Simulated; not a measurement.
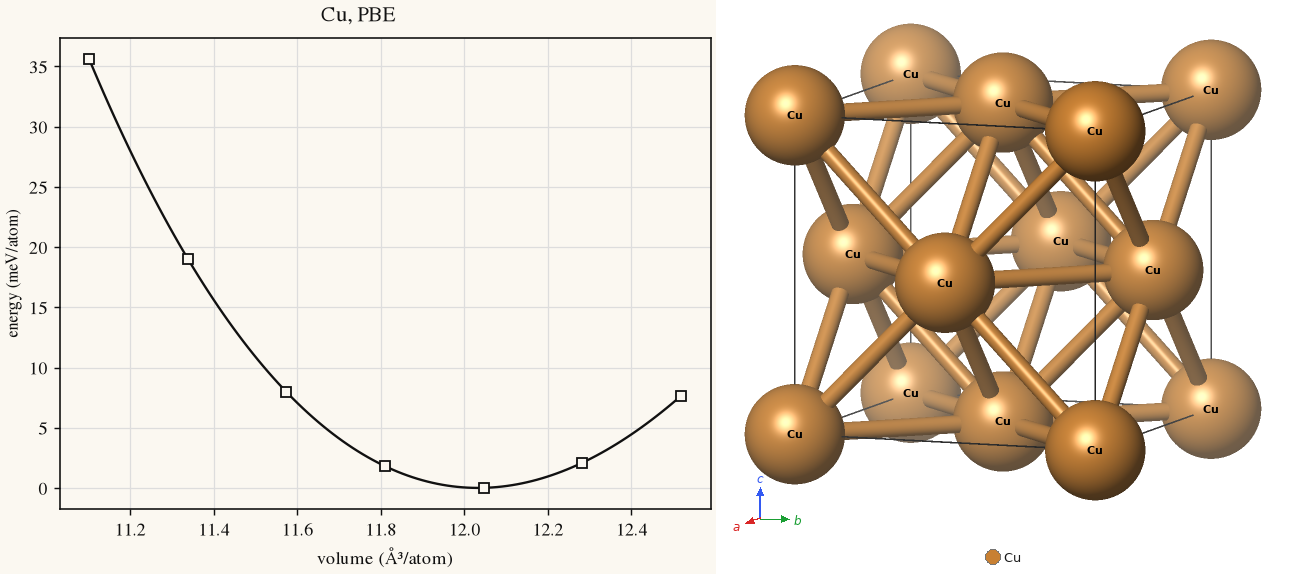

The figure shows the energy against volume for Cu, space group Fm-3m (No. 225). The conventional cell is drawn beside the plot.

Structure:
```xyz
1
Lattice="0.0000 1.8075 1.8075 1.8075 0.0000 1.8075 1.8075 1.8075 0.0000" Properties=species:S:1:pos:R:3 pbc="T T T"
Cu    0.0000    0.0000    0.0000
```

Computed with an electronic-structure code: all-electron LAPW DFT, non-collinear spins; energies at scaled volumes of the given cell, shape and fractions fixed, counted from the fit's minimum, third-order Birch-Murnaghan fit. Level: PBE, noncollinear. Hubbard U: Cu d 2 eV.

```json
{"setting": "k mesh", "value": "10×10×10"}
{"setting": "occupations", "value": "Gaussian"}
{"setting": "smearing width", "value": "0.1 eV"}
{"setting": "potentials", "value": "all electron LAPW, scalar relativistic"}
{"setting": "program settings", "value": "basis error eV/atom 0.0005"}
```

From this curve and the settings, what does the calculation give for the pressure at the same points?

The pressure falls from 13.26 GPa at volume 11.10 Å³/atom to −4.87 GPa at 12.52 Å³/atom, and changes sign near 12.03 Å³/atom.

| volume (Å³/atom) | pressure (GPa) |
| --- | --- |
| 11.10 | 13.26 |
| 11.34 | 9.29 |
| 11.57 | 5.77 |
| 11.81 | 2.63 |
| 12.05 | −0.17 |
| 12.28 | −2.66 |
| 12.52 | −4.87 |

Limits of the calculation: the program warns: filled band counts differ across k points; the program warns: seeded moment not kept.

Cost: the PBE+U equation of state behind this needed 7 min of wall time on one thread of Intel Xeon Platinum 8375C (Ice Lake). The host was shared with other jobs. The program was a development build.
